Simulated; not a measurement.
# Sc_Si (+1) in a 108-atom cell of SiC (P6_3mc)

One charge state (+1) of a substitutional impurity in SiC (P6_3mc), run in a cell of 108 host atoms with 1 Si taken out and 1 Sc put in.

Calculated with an electronic-structure code; plane-wave PAW DFT, r2SCAN; relaxation and single points of a defect supercell at fixed charge in a uniform background.

## (1) Set-up

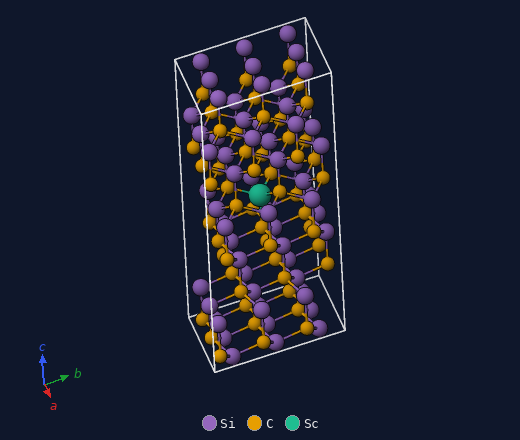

The starting structure, seen slightly off an axis (silicon purple, carbon orange, scandium teal). Some periodic images of atoms are drawn too.

The cell holds 108 atoms: 53 Si, 54 C and 1 Sc. Cell: a = 9.236 Å, b = 9.236 Å, c = 15.108 Å, α = 90.0°, β = 90.0°, γ = 120.0°. It derives from SiC (space group P6_3mc). Nearest the centre at fractional (0.667, 0.667, 0.500): Sc101 at 0.00 Å, C71 at 1.89 Å, C107 at 1.89 Å, C59 at 1.89 Å, C104 at 1.89 Å, Si77 at 3.08 Å, Si53 at 3.08 Å, Si5 at 3.08 Å. The cell carries charge +1.

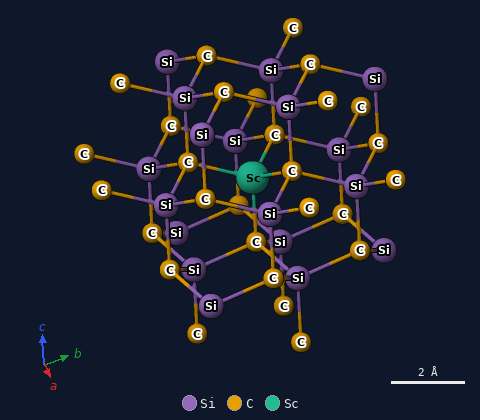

The atoms within 5 Å of the centre.

The host's dielectric constants go in as inputs: (7.09, 7.09, 7.35) for the electrons alone, (10.43, 10.43, 10.95) with the ions, computed on the host (DFPT, PBEsol, on the r2SCAN cell), and a cell off the functional's own equilibrium shifts the ionic part.

The cell's shortest repeat is 9.2 Å.

## (2) Relaxing the atoms, r2SCAN

Random displacements of about 0.05 Å break the site symmetry at the start, so that the relaxation can reach a distorted minimum if there is one. Forces are taken at one point at (¼, ¼, ¼). The cell holds 1 electron fewer than the neutral one, with a uniform background that keeps it neutral on the whole.

qp1.relax/input.yaml reads:

```yaml
crystal:
  lattice:
    - [3.07866498, 0.0, 0.0]
    - [-1.53933249, 2.66620208, 0.0]
    - [0.0, 0.0, 15.1078644]
  atoms:
    - { symbol: Si, position: [0.33333333, 0.66666667, 0.8329854] }
    - { symbol: Si, position: [0.66666667, 0.33333333, 0.3329854] }
    - { symbol: Si, position: [0.66666667, 0.33333333, 0.66650102] }
    - { symbol: Si, position: [0.33333333, 0.66666667, 0.16650102] }
    - { symbol: Si, position: [0.0, 0.0, 0.49972248] }
    - { symbol: Si, position: [0.0, 0.0, 0.99972248] }
    - { symbol: C, position: [0.0, 0.0, 0.87436694] }
    - { symbol: C, position: [0.0, 0.0, 0.37436694] }
    - { symbol: C, position: [0.33333333, 0.66666667, 0.70799668] }
    - { symbol: C, position: [0.66666667, 0.33333333, 0.20799668] }
    - { symbol: C, position: [0.66666667, 0.33333333, 0.54152848] }
    - { symbol: C, position: [0.33333333, 0.66666667, 0.04152848] }
  supercell: [3, 3, 1]
  defects: [{ substitution: { at: 100, symbol: Sc } }]
total_charge: 1
basis:
  ecutwfc: 500
  xc_grid: 2
hamiltonian:
  xc: r2scan
  pseudopotentials: { kind: paw, paw: { folder: soft_1 } }
kpoints:
  mp_grid: { grid: [1, 1, 1], shift: [0.25, 0.25, 0.25] }
scf:
  occupations: { method: fixed }
  max_iter: 60
output:
  forces: true
  charged_corrections:
    epsilon: [7.09, 7.09, 7.35]
    static_epsilon: [10.43, 10.43, 10.95]
relax:
  f_tol: 0.02
  max_steps: 80
  random_displacement: { amplitude: 0.05, seed: 6260 }
checkpoint:
  write: "../qp1.relax.run"
  compress: false
  write_wavefunctions: true
  write_every: 100000
```

Command:

```bash
> dft run input.yaml --threads 4 --pin off --max-ram 15073MiB --backend cpu --events-out ev --progress --plain --runs-dir out
```

Numbers of over 12 decimals in the logs are rounded to 6 here.

Output:

```text
[... repeated set-up lines and file paths are left out, and long positions are rounded to six places ...]
Engine: dft, aarch64-unknown-linux-gnu
Pseudopotentials: kind: paw
Pseudopotential: Si, paw, valence charge 4, recommended cutoff 500 eV (meta_gga), soft_1/Si.paw
Pseudopotential: C, paw, valence charge 4, recommended cutoff 500 eV (meta_gga), soft_1/C.paw
Pseudopotential: Sc, paw, valence charge 11, recommended cutoff 500 eV (meta_gga), soft_1/Sc.paw
Functional definition: r2SCAN
  parameter k0 = 0.174
  parameter k1 = 0.065
  parameter a1 = 4.9479
  exchange = r2scan_x(k0 = k0, k1 = k1, a1 = a1)
  correlation = r2scan_c
Crystal: 108 atoms, lattice volume = 1116.095 Å³
Basis set: ecut = 500 eV, 28399 PW (Γ), exchange–correlation on 144×144×240 points (8 copies of the dense FFT grid, shifted against one another)
Bands: 327, of which v1, the nominal top of the filled ones, is band 219 counted from 1 (218 counted from 0)
Symmetry: 1 space group operations
k-points: 1
Non-local potential: Si, projectors of the file, l = 0: 2, l = 1: 2, l = 2: 1
Non-local potential: C, projectors of the file, l = 0: 2, l = 1: 2, l = 2: 1
Non-local potential: Sc, projectors of the file, l = 0: 3, l = 1: 2, l = 2: 3, l = 3: 1
PAW form: soft (Blöchl's): semilocal exchange-correlation on the pseudo side does not see the compensation charge
PAW frozen core: Si, regenerated for the run's functional (the file was generated under x = pbe(κ = 0.804, μ = 0.219515), c = pbe(β = 0.066725))
PAW frozen core: C, regenerated for the run's functional (the file was generated under x = pbe(κ = 0.804, μ = 0.219515), c = pbe(β = 0.066725))
PAW frozen core: Sc, regenerated for the run's functional (the file was generated under x = pbe(κ = 0.804, μ = 0.219515), c = pbe(β = 0.066725))
PAW one-centre angular grid: Si, 302 points (default); XC on 160 Gauss nodes
PAW one-centre angular grid: C, 302 points (default); XC on 219 of its mesh's 2255 points in the sphere
PAW one-centre angular grid: Sc, 590 points (default); XC on 224 Gauss nodes
Initial density: superposition of atomic densities (chi_scale 0.1, normalization cell, long waves kept (reshape's long-wave potential 0.35 eV rms))
Initial wavefunctions: pseudopotential atomic-orbital guess
Functional: x = r2scan, c = r2scan; τ floored in thin density (d = 2e-4 eV/Å³)
SCF iter   1: F=—  HF=-49703.661759 eV  |F-HF|=—  |Δ(HF+E_count)|=         —  Δρ=1.34e-1  dr2=2.83e2  dr2_τ=2.77e1  ethr=3.10e-3  ⟨swp⟩=4.0  Hψ=1112  notcnv=0  defer=105
preconditioner: auto → Resta (q_TF=auto, 2.334 Å⁻¹)  ε∞=4.0  [insulator: Δε(μ)=0.246 eV  Ē_g=13.388 eV  n_scr=244 (ndim 8)  ℏωp=23.0 eV  f_vac=0.000  ε∞_Penn≈4.0]
SCF iter   2: F=—  HF=-49635.334786 eV  |F-HF|=—  |Δ(HF+E_count)|=    6.83e1  Δρ=5.13e-2  dr2=3.26e1  dr2_τ=3.11e0  ethr=3.10e-3  ⟨swp⟩=4.0  Hψ=689  notcnv=0  defer=105
SCF iter   3: F=—  HF=-49638.271095 eV  |F-HF|=—  |Δ(HF+E_count)|=    2.94e0  Δρ=2.62e-2  dr2=1.94e1  dr2_τ=6.13e-1  ethr=3.10e-3  ⟨swp⟩=3.0  Hψ=561  notcnv=0  defer=104
SCF iter   4: F=—  HF=-49637.016525 eV  |F-HF|=—  |Δ(HF+E_count)|=    1.25e0  Δρ=1.82e-2  dr2=5.26e0  dr2_τ=1.23e-1  ethr=3.10e-3  ⟨swp⟩=3.0  Hψ=646  notcnv=0  defer=106
SCF iter   5: F=—  HF=-49638.312753 eV  |F-HF|=—  |Δ(HF+E_count)|=    1.30e0  Δρ=1.83e-2  dr2=9.48e0  dr2_τ=4.03e-1  ethr=1.20e-3  ⟨swp⟩=4.0  Hψ=451  notcnv=0  defer=106
SCF iter   6: F=—  HF=-49637.236185 eV  |F-HF|=—  |Δ(HF+E_count)|=    1.08e0  Δρ=9.54e-3  dr2=3.72e0  dr2_τ=5.57e-2  ethr=1.20e-3  ⟨swp⟩=2.0  Hψ=263  notcnv=0  defer=106
SCF iter   7: F=—  HF=-49637.215279 eV  |F-HF|=—  |Δ(HF+E_count)|=   2.09e-2  Δρ=1.25e-2  dr2=4.71e0  dr2_τ=9.88e-2  ethr=8.48e-4  ⟨swp⟩=2.0  Hψ=337  notcnv=0  defer=106
SCF iter   8: F=—  HF=-49636.893433 eV  |F-HF|=—  |Δ(HF+E_count)|=   3.22e-1  Δρ=3.31e-3  dr2=3.56e-1  dr2_τ=1.18e-2  ethr=8.48e-4  ⟨swp⟩=2.0  Hψ=227  notcnv=0  defer=105
SCF iter   9: F=—  HF=-49636.881476 eV  |F-HF|=—  |Δ(HF+E_count)|=   1.20e-2  Δρ=3.58e-3  dr2=2.47e-1  dr2_τ=7.74e-3  ethr=8.14e-5  ⟨swp⟩=2.0  Hψ=227  notcnv=0  defer=106
SCF iter  10: F=—  HF=-49636.917322 eV  |F-HF|=—  |Δ(HF+E_count)|=   3.58e-2  Δρ=8.95e-3  dr2=2.69e0  dr2_τ=4.83e-2  ethr=5.65e-5  ⟨swp⟩=2.0  Hψ=226  notcnv=0  defer=106  recentre
[...]
SCF iter  51: F=—  HF=-49636.874077 eV  |F-HF|=—  |Δ(HF+E_count)|=   1.17e-4  Δρ=2.30e-3  dr2=1.75e-1  dr2_τ=2.87e-3  ethr=3.39e-5  ⟨swp⟩=1.0  Hψ=225  notcnv=0  defer=102
SCF iter  52: F=—  HF=-49636.874868 eV  |F-HF|=—  |Δ(HF+E_count)|=   7.91e-4  Δρ=2.35e-3  dr2=1.82e-1  dr2_τ=3.01e-3  ethr=3.39e-5  ⟨swp⟩=1.0  Hψ=225  notcnv=0  defer=102
SCF iter  53: F=—  HF=-49636.874490 eV  |F-HF|=—  |Δ(HF+E_count)|=   3.78e-4  Δρ=2.34e-3  dr2=1.81e-1  dr2_τ=2.98e-3  ethr=3.39e-5  ⟨swp⟩=1.0  Hψ=225  notcnv=0  defer=102
SCF iter  54: F=—  HF=-49636.874408 eV  |F-HF|=—  |Δ(HF+E_count)|=   8.21e-5  Δρ=2.27e-3  dr2=1.90e-1  dr2_τ=1.67e-3  ethr=3.39e-5  ⟨swp⟩=1.0  Hψ=225  notcnv=0  defer=102
SCF iter  55: F=—  HF=-49636.889157 eV  |F-HF|=—  |Δ(HF+E_count)|=   1.47e-2  Δρ=9.12e-3  dr2=2.70e0  dr2_τ=5.03e-2  ethr=3.39e-5  ⟨swp⟩=1.0  Hψ=225  notcnv=0  defer=102  recentre
SCF iter  56: F=—  HF=-49636.874076 eV  |F-HF|=—  |Δ(HF+E_count)|=   1.51e-2  Δρ=8.88e-3  dr2=2.63e0  dr2_τ=4.37e-2  ethr=3.39e-5  ⟨swp⟩=2.0  Hψ=226  notcnv=0  defer=102
SCF iter  57: F=—  HF=-49636.874000 eV  |F-HF|=—  |Δ(HF+E_count)|=   7.56e-5  Δρ=2.29e-3  dr2=1.77e-1  dr2_τ=2.93e-3  ethr=3.39e-5  ⟨swp⟩=1.0  Hψ=225  notcnv=0  defer=102
SCF iter  58: F=—  HF=-49636.872402 eV  |F-HF|=—  |Δ(HF+E_count)|=   1.60e-3  Δρ=2.24e-3  dr2=1.67e-1  dr2_τ=2.15e-3  ethr=3.39e-5  ⟨swp⟩=1.0  Hψ=556  notcnv=0
SCF iter  59: F=—  HF=-49636.873599 eV  |F-HF|=—  |Δ(HF+E_count)|=   1.20e-3  Δρ=2.31e-3  dr2=1.78e-1  dr2_τ=2.63e-3  ethr=3.39e-5  ⟨swp⟩=1.0  Hψ=556  notcnv=0
SCF iter  60: F=—  HF=-49636.876954 eV  |F-HF|=—  |Δ(HF+E_count)|=   3.36e-3  Δρ=2.47e-3  dr2=2.10e-1  dr2_τ=3.23e-3  ethr=3.39e-5  ⟨swp⟩=1.0  Hψ=556  notcnv=0
Error: did not converge after 60 iterations: dr2 = 2.10e-1 (threshold 1.00e-5), under the density mixer `msr1`, which `scf.mixing.algorithm: auto` chose by the deck's other keys (type `scf.mixing.algorithm: msr1` to keep it); [...]
```

Run time: 1.9 min. Hardware: 4 threads of Arm Neoverse V1, shared host; peak memory 2.7 GiB.

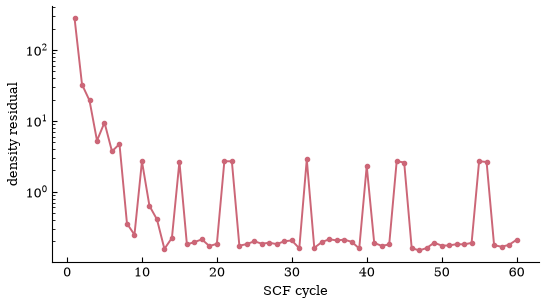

Residual by cycle in this run.

No converged result was reached; the numbers in the log don't describe the system.

After 60 cycles the residual stands at 0.21, against 0.16 at cycle 31 and a least value of 0.15. The cap of 60 cycles in the input ended the loop.

The program's message: “Error: did not converge after 60 iterations: dr2 = 2.10e-1 (threshold 1.00e-5), under the density mixer `msr1`, which `scf.mixing.algorithm: auto` chose by the deck's other keys (type `scf.mixing.algo …”

## (3) Relaxation

Each atom starts 0.05 Å or so off its site in a random direction: a symmetric start keeps its symmetry, and would miss off-centre moves and Jahn–Teller distortions. Forces are taken at one point at (¼, ¼, ¼). The cell holds 1 electron fewer than the neutral one, with a uniform background that keeps it neutral on the whole.

The mend: a small smearing, so that levels that cross can share an electron.

qp1.relax_smeared/input.yaml, as its differences from qp1.relax/input.yaml of step 2:

```diff
@@ -30,3 +30,3 @@
 scf:
-  occupations: { method: fixed }
+  occupations: { method: fermi_dirac, width: 0.01 }
   max_iter: 60
@@ -42,3 +42,3 @@
 checkpoint:
-  write: "../qp1.relax.run"
+  write: "../qp1.relax_smeared.run"
   compress: false
```

Output:

```text
[...]
Crystal: 108 atoms, lattice volume = 1116.095 Å³
Basis set: ecut = 500 eV, 28399 PW (Γ), exchange–correlation on 144×144×240 points (8 copies of the dense FFT grid, shifted against one another)
Bands: 327, of which v1, the nominal top of the filled ones, is band 219 counted from 1 (218 counted from 0)
Symmetry: 1 space group operations
k-points: 1
[...]
SCF iter   1: F=—  HF=-49703.662858 eV  |F-HF|=—  |Δ(HF+E_count)|=         —  Δρ=1.34e-1  dr2=2.83e2  dr2_τ=2.77e1  ethr=3.10e-3  ⟨swp⟩=6.0  Hψ=1494  notcnv=0  defer=76
[...]
SCF iter  19: F=-49636.892232 eV  HF=-49636.892234 eV  |F-HF|=2.21e-6  |Δ(HF+E_count)|=   1.09e-6  Δρ=8.57e-6  dr2=2.46e-6  dr2_τ=3.52e-8  ethr=2.28e-9  ⟨swp⟩=4.0  Hψ=799  notcnv=0
SCF 1 converged in 19 iterations: F = -49636.892232 eV  dr2 = 2.46e-6
[...]
relax step   1: F+E_penalty+E_count = -49636.89223160 eV  Δ(F+E_penalty+E_count) = +0.000e0 eV  max|allowed force component| = 7.945e0 eV/Å  Δτ_max = 0.0000 Å  (19 SCF iters, dr2 threshold 1.00e-5 eV, accepted)
[... the SCF cycles and remarks between the steps are left out from here to the last step ...]
relax step   2: F+E_penalty+E_count = -49642.42738144 eV  Δ(F+E_penalty+E_count) = -5.535e0 eV  max|allowed force component| = 2.774e0 eV/Å  Δτ_max = 0.1903 Å  (12 SCF iters, dr2 threshold 1.00e-4 eV, accepted)
relax step   3: F+E_penalty+E_count = -49643.74953329 eV  Δ(F+E_penalty+E_count) = -1.322e0 eV  max|allowed force component| = 2.728e-1 eV/Å  Δτ_max = 0.1568 Å  (11 SCF iters, dr2 threshold 1.00e-4 eV, accepted)
relax step   4: F+E_penalty+E_count = -49643.77732781 eV  Δ(F+E_penalty+E_count) = -2.779e-2 eV  max|allowed force component| = 2.034e-1 eV/Å  Δτ_max = 0.0568 Å  (10 SCF iters, dr2 threshold 4.65e-6 eV, accepted)
relax step   5: F+E_penalty+E_count = -49643.80085083 eV  Δ(F+E_penalty+E_count) = -2.352e-2 eV  max|allowed force component| = 2.689e-1 eV/Å  Δτ_max = 0.0711 Å  (10 SCF iters, dr2 threshold 2.59e-6 eV, accepted)
relax step   6: F+E_penalty+E_count = -49643.81056383 eV  Δ(F+E_penalty+E_count) = -9.713e-3 eV  max|allowed force component| = 9.661e-2 eV/Å  Δτ_max = 0.0095 Å  (6 SCF iters, dr2 threshold 4.02e-5 eV, accepted)
relax step   7: F+E_penalty+E_count = -49643.81427690 eV  Δ(F+E_penalty+E_count) = -3.713e-3 eV  max|allowed force component| = 3.089e-2 eV/Å  Δτ_max = 0.0202 Å  (9 SCF iters, dr2 threshold 1.20e-6 eV, accepted)
relax step   8: F+E_penalty+E_count = -49643.81485333 eV  Δ(F+E_penalty+E_count) = -5.764e-4 eV  max|allowed force component| = 2.425e-2 eV/Å  Δτ_max = 0.0093 Å  (8 SCF iters, accepted)
SCF iter   1: F=—  HF=-49643.815869 eV  |F-HF|=—  |Δ(HF+E_count)|=         —  Δρ=6.31e-4  dr2=1.32e-2  dr2_τ=1.43e-3  ethr=1.21e-5  ⟨swp⟩=6.0  Hψ=708  notcnv=0  defer=102
[...]
SCF iter   9: F=-49643.815170 eV  HF=-49643.815170 eV  |F-HF|=3.83e-9  |Δ(HF+E_count)|=   1.90e-8  Δρ=5.99e-7  dr2=7.28e-9  dr2_τ=7.77e-10  ethr=2.28e-11  ⟨swp⟩=3.0  Hψ=899  notcnv=0
SCF 9 converged in 9 iterations: F = -49643.815170 eV  dr2 = 7.28e-9
relax step   9: F+E_penalty+E_count = -49643.81517031 eV  Δ(F+E_penalty+E_count) = -3.170e-4 eV  max|allowed force component| = 1.349e-2 eV/Å  Δτ_max = 0.0059 Å  (9 SCF iters, accepted)
NSCF: frozen V_eff on 1 k-points
the band table was solved once a step of the walk had ended and its energy, with any forces and stress, was formed, with the checks that follow a solve (1465 applications of the Hamiltonian). They found nothing against the state; [...]
iter 1 solved again at ethr=1.75e-12 eV; its pass at ethr=3.10e-3 eV (dr2=7.68e-9 eV) is discarded
[...]
SCF iter   2: F=-49643.815170 eV  HF=-49643.815170 eV  |F-HF|=6.57e-9  |Δ(HF+E_count)|=  8.00e-10  Δρ=5.32e-7  dr2=8.50e-9  dr2_τ=2.79e-10  ethr=1.67e-12  ⟨swp⟩=3.0  Hψ=674  notcnv=0
SCF 10 converged in 2 iterations: F = -49643.815170 eV  dr2 = 8.50e-9
[...]
SCF converged after 2 iterations
Free energy (F): -49643.815170 eV
[...]
Internal energy: -49643.814935 eV  (E = F + TS)
E sigma→0 (E₀):  -49643.815053 eV
Entropy (-TS):   -0.000235 eV (-0.002 meV/atom)
Fermi energy:    9.334728 eV
[...]
--- Forces (eV/Å), atoms counted from 1 ---
  atom   1  Si    -0.00009580    -0.00077254     0.00017752
  atom   2  Si     0.00195352    -0.00017016     0.00046808
  [... 2 atoms left out ...]
  atom   5  Si     0.00194045    -0.00001800    -0.00288468
  [... 47 atoms left out ...]
  atom  53  Si     0.00430227    -0.00329013     0.00089750
  [... 5 atoms left out ...]
  atom  59  C     -0.00103732    -0.00287958    -0.00572077
  [... 5 atoms left out ...]
  atom  65  Si     0.00534456     0.00065387    -0.00254557
  [... 5 atoms left out ...]
  atom  71  C     -0.00638742     0.00639334    -0.01409312
  [... 5 atoms left out ...]
  atom  77  Si     0.00314925    -0.01011197    -0.00192724
  [... 11 atoms left out ...]
  atom  89  Si    -0.00115472    -0.00091590     0.00086341
  [... 11 atoms left out ...]
  atom 101  Sc    -0.00216642     0.00295349    -0.00300240
  [... 2 atoms left out ...]
  atom 104  C     -0.01187196     0.00607198     0.01015435
  [... 2 atoms left out ...]
  atom 107  C      0.00388509     0.00606726    -0.00065051
  [... 1 atom left out ...]
  max |Σ_I F_I| component: 6.44e-2 eV/Å
--- Charged-cell corrections in eV (Makov–Payne, q = +1.000 e, ε = [10.430, 10.430, 10.950]) ---
  F (periodic)     = -49643.815170  (uncorrected; the corrections below are reported, never added to it)
  E_corr1          = +0.166523  (monopole, q²α_M/2ε̄L, of the cell on which ε is isotropic)
  F Makov-Payne    = -49643.648648  (F + E_corr1; no measured alignment; for a localised charge, not one spread in a band: unchecked)
  no potential alignment in this run, which stands beside a crystal: run the host's input off dft write-host-input, and read the two finished runs by dft place-levels (neither reads a slab, a wire or a sheet, whose cell leaves a vacuum)
--- Band table (eV) ---
[...]
--- Relaxed structure (9 steps of the walk, 9 accepted, 0 SCFs on fresh bases) ---
  F+E_penalty+E_count = -49643.81517031 eV   max|allowed force component| = 1.349e-2 eV/Å
  atoms:
    - { symbol: Si, position: [0.111507, 0.221899, 0.833496] }
    - { symbol: Si, position: [0.222261, 0.111589, 0.332642] }
    [... 2 atoms left out ...]
    - { symbol: Si, position: [0.003282, 0.002415, 0.500140] }
    [... 47 atoms left out ...]
    - { symbol: Si, position: [0.333934, 0.333344, 0.500266] }
    [... 5 atoms left out ...]
    - { symbol: C, position: [0.549054, 0.432584, 0.544915] }
    [... 5 atoms left out ...]
    - { symbol: Si, position: [0.324973, 0.664670, 0.499326] }
    [... 5 atoms left out ...]
    - { symbol: C, position: [0.533526, 0.798011, 0.550719] }
    [... 5 atoms left out ...]
    - { symbol: Si, position: [0.666984, 0.008543, 0.499730] }
    [... 11 atoms left out ...]
    - { symbol: Si, position: [0.666308, 0.337089, 0.499768] }
    [... 11 atoms left out ...]
    - { symbol: Sc, position: [0.660868, 0.680647, 0.495574] }
    [... 2 atoms left out ...]
    - { symbol: C, position: [0.667763, 0.666005, 0.357686] }
    [... 2 atoms left out ...]
    - { symbol: C, position: [0.909498, 0.788145, 0.546246] }
    [... 1 atom left out ...]
```

It took 6.2 min on 4 threads; peak memory 3.1 GiB; 24 min of CPU time.

Relaxation path:

| step | energy less that of the first step (eV) | largest force component (eV/Å) |
| --- | --- | --- |
| 1 | 0.0000 | 7.9454 |
| 2 | -5.5351 | 2.7739 |
| 3 | -6.8573 | 0.2728 |
| 4 | -6.8851 | 0.2034 |
| 5 | -6.9086 | 0.2689 |
| 6 | -6.9183 | 0.0966 |
| 7 | -6.9220 | 0.0309 |
| 8 | -6.9226 | 0.0243 |
| 9 | -6.9229 | 0.0135 |

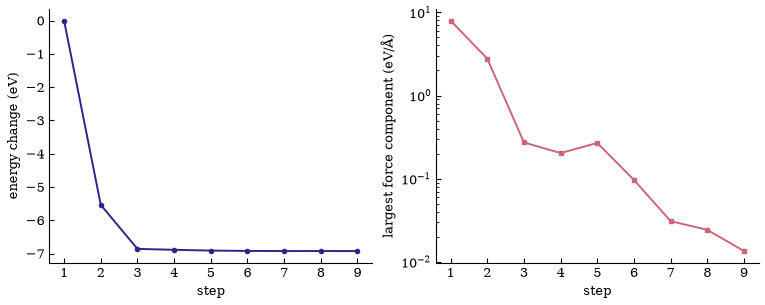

Energy and largest force along the relaxation.

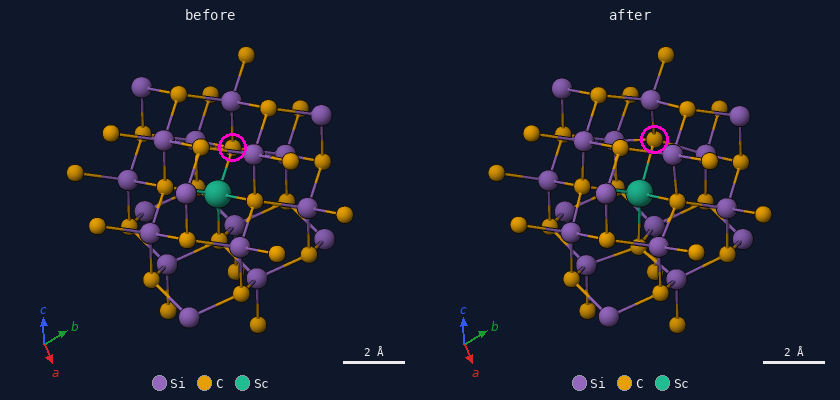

Before and after: the atoms that start within 5 Å of the centre. C71, which moves most, is ringed if it is among them.

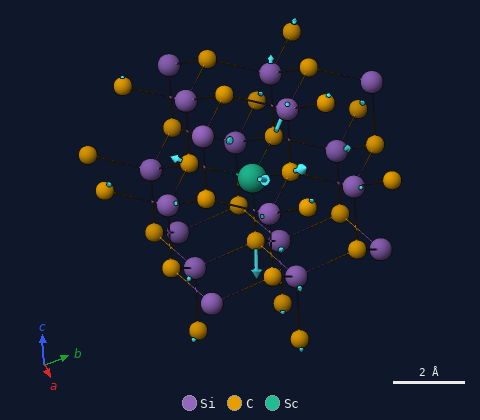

Displacements in the relaxation from the typed sites near the centre, exaggerated, the mean shift taken out; the longest in the cell stands for 0.36 Å.

The atoms that moved most (Å, from the sites as typed, ahead of the random displacement, the mean shift of all atoms taken out):

| atom | dx | dy | dz | length |
| --- | --- | --- | --- | --- |
| C71 | -0.293 | 0.158 | 0.136 | 0.360 |
| C104 | 0.017 | -0.009 | -0.255 | 0.256 |
| C107 | 0.146 | 0.079 | 0.068 | 0.180 |
| Sc101 | -0.114 | 0.108 | -0.066 | 0.170 |
| C59 | -0.002 | -0.099 | 0.048 | 0.110 |
| Si63 | -0.030 | 0.011 | 0.074 | 0.080 |
| Si77 | -0.033 | 0.065 | -0.003 | 0.072 |
| Si65 | -0.064 | -0.020 | -0.009 | 0.068 |

The largest force component ends at 0.0135 eV/Å, within the tolerance of 0.02 eV/Å. The energy fell by 6.92 eV, counted from the randomly displaced start.

Neighbours of Sc101 at the end:

| atom | distance (Å) |
| --- | --- |
| C104 | 2.091 |
| C59 | 2.123 |
| C71 | 2.128 |
| C107 | 2.137 |
| Si62 | 2.990 |
| Si77 | 3.001 |
| Si65 | 3.032 |
| Si5 | 3.072 |
| Si98 | 3.117 |
| Si53 | 3.119 |

(Continued in part 2 of 2.)

[Logs are printed without paths, hosts, clocks, repeated set-up lines and the standing remarks that a program may print on its own settings, such as how far it seeks lower states.]

[Hosts, paths, dates, database ids (printed as entryN), source tags and the programs' standing remarks are cut or masked in the printed files.]

[A defect's name tells the site on which it was built; relaxed atoms can leave that site.]

[For some hosts the program warned that the k-mesh of the response run may be too coarse for force constants and the static dielectric constant; such warnings are not shown here.]
